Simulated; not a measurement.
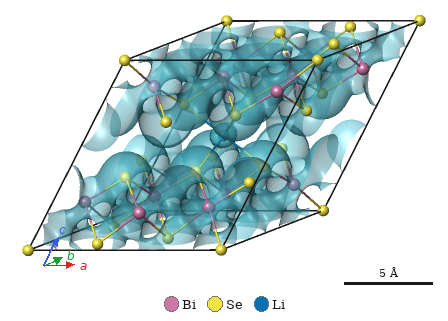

Figure 1: LiBi14Se21 (cell charge +1, with a compensating background) (cell with a defect). Isosurface of the valence electron density at 0.1 e/Å³ (cyan), seen at an oblique angle. Sticks mark near contacts.

Theory: DFT PBE, scalar-relativistic, plane waves, PAW.

```
CELL_PARAMETERS angstrom
-2.09521 10.88703 0.00000
-10.47605 3.62901 0.00000
-4.19042 4.83868 10.43363
ATOMIC_POSITIONS crystal
Bi 0.74958 0.17579 0.18899
Bi 0.03309 0.31442 0.18920
Bi 0.31423 0.46366 0.18875
Bi 0.60977 0.61001 0.17021
Bi 0.88529 0.74957 0.18934
Bi 0.17538 0.88573 0.18890
Bi 0.46327 0.03365 0.18887
Bi 0.53641 0.96688 0.81116
Bi 0.82404 0.11461 0.81080
Bi 0.11421 0.25009 0.81120
Bi 0.38986 0.39014 0.82990
Bi 0.68559 0.53681 0.81101
Bi 0.96628 0.68578 0.81149
Bi 0.25010 0.82443 0.81092
Se 0.13916 0.57289 0.00421
Se 0.42694 0.71643 0.99592
Se 0.71614 0.86074 0.99593
Se 0.99974 0.00013 0.00009
Se 0.28334 0.13956 0.00420
Se 0.57253 0.28368 0.00426
Se 0.86029 0.42726 0.99587
Se 0.92523 0.35122 0.66134
Se 0.21428 0.49126 0.66549
Se 0.49083 0.62906 0.66519
Se 0.77901 0.77931 0.66256
Se 0.06189 0.92551 0.66134
Se 0.35099 0.06222 0.66137
Se 0.62855 0.21511 0.66508
Se 0.37078 0.78553 0.33466
Se 0.64864 0.93799 0.33876
Se 0.93765 0.07471 0.33871
Se 0.22065 0.22094 0.33761
Se 0.50860 0.37129 0.33480
Se 0.78472 0.50901 0.33507
Se 0.07445 0.64887 0.33874
Li 0.49621 0.50252 0.50007
```

Which contacts does the surface bridge?

At this value the density is joined into sheets; it holds about 95 % of the electrons treated as valence (semicore included). It bridges the shortest Bi–Se (2.86 Å) and Bi–Se (2.90 Å) contacts, where the density stays above the isovalue. It is pinched off along the shortest Li–Se (2.88 Å) and Li–Se (2.93 Å) contacts. On the grid the lowest density along these lines, outside the cores, is 0.33 e/Å³ (Bi–Se, 2.86 Å), 0.06 e/Å³ (Li–Se, 2.88 Å), 0.31 e/Å³ (Bi–Se, 2.90 Å) and 0.05 e/Å³ (Li–Se, 2.93 Å).

Does the calculation make it a metal, or give it a gap?

It is gapped, with a Kohn–Sham gap of 0.73 eV on the k-point mesh (the band edges may lie off the mesh, which would make the gap smaller).

The PBE relaxation behind this (36 atoms in its input) took 2.9 min on 4 threads of Intel Xeon 6975P-C (Granite Rapids), with a peak memory of 7.2 GiB. Command: `dft run input.yaml --threads 4 --pin off --max-ram 10240MiB --backend cpu --events-out ev --progress --plain --runs-dir out`. The host was shared, and the program was a development build.
